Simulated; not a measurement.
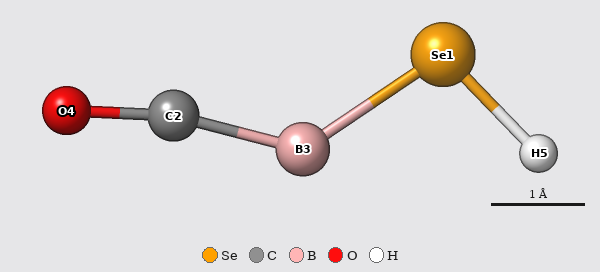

The structure (ball-and-stick view, seen on its broad side; atoms are numbered from 1 in the order of the input).

## CHBOSe: single-point calculation

System: CHBOSe.
Method: RKS PBE-D4/def2-TZVPP.

The geometry comes from this level: PBE0-D4/def2-TZVP.

## Input
```yaml
crystal:
  periodic: [false, false, false]
  atoms:
    - {symbol: Se, position_ang: [-0.050167, 1.676539, -0.112462]}
    - {symbol: C, position_ang: [-0.450721, -1.293230, 0.025471]}
    - {symbol: B, position_ang: [0.374274, -0.109274, 0.046538]}
    - {symbol: O, position_ang: [-0.903330, -2.357728, 0.039141]}
    - {symbol: H, position_ang: [1.304679, 2.266768, 0.004885]}
basis:
  gaussian: {orbitals: def2-TZVPP}
hamiltonian: {xc: pbe, dispersion: d4}
```

Launch command:
```bash
dft run in.yaml --threads 2 --pin off --events-out ev --progress --plain --max-ram 4352MiB
```

## The program's output
```
Functional definition: PBE
  name "PBE"
  cite "Perdew, Burke & Ernzerhof, Phys. Rev. Lett. 77, 3865 (1996) doi:10.1103/PhysRevLett.77.3865"
  parent pbe
  parameter kappa = 0.804
  parameter beta = 0.06672455060314922
  exchange = pbe_x(kappa = kappa, mu = beta*pi^2/3)
  correlation = pbe_c(beta = beta)
946 factors; their error is unknown
mean field evaluation 1: about -69098.3478 eV, gradient 7.0e1 eV
mean field evaluation 2: about -68903.6081 eV, gradient 2.6e2 eV
mean field evaluation 4: about -69101.9447 eV, gradient 7.0e1 eV
mean field evaluation 8: about -69111.6593 eV, gradient 2.5e-1 eV
mean field evaluation 16: about -69111.6256 eV, gradient 1.9e-4 eV
mean field -69111.62559602 eV, -2539.8053951115 hartree, gradient 5.8e-6 eV, S^2 0.000000; 1 other end points of the search recorded, 0 dependent functions left out
reference -69111.62563052 eV, -2539.8053963792 hartree; 27, 27 occupied and 128, 128 virtual orbitals, 946 factors
Total energy: -69111.73268607 eV, -2539.8093305980 hartree
```

## Summary

```json
{"quantity": "outcome", "value": "converged"}
{"quantity": "total energy", "value": "−69111.7327 eV"}
{"quantity": "mean-field energy", "value": "−69111.6256 eV"}
{"quantity": "dispersion energy", "value": "−0.1071 eV"}
{"quantity": "SCF solution under orbital rotations", "value": "stable"}
{"quantity": "hardware", "value": "2 threads of Arm Neoverse V1, 23 GiB of memory available, shared host"}
{"quantity": "wall time", "value": "2 s (CPU time 3.8 s)"}
{"quantity": "peak memory", "value": "0.16 GiB"}
```
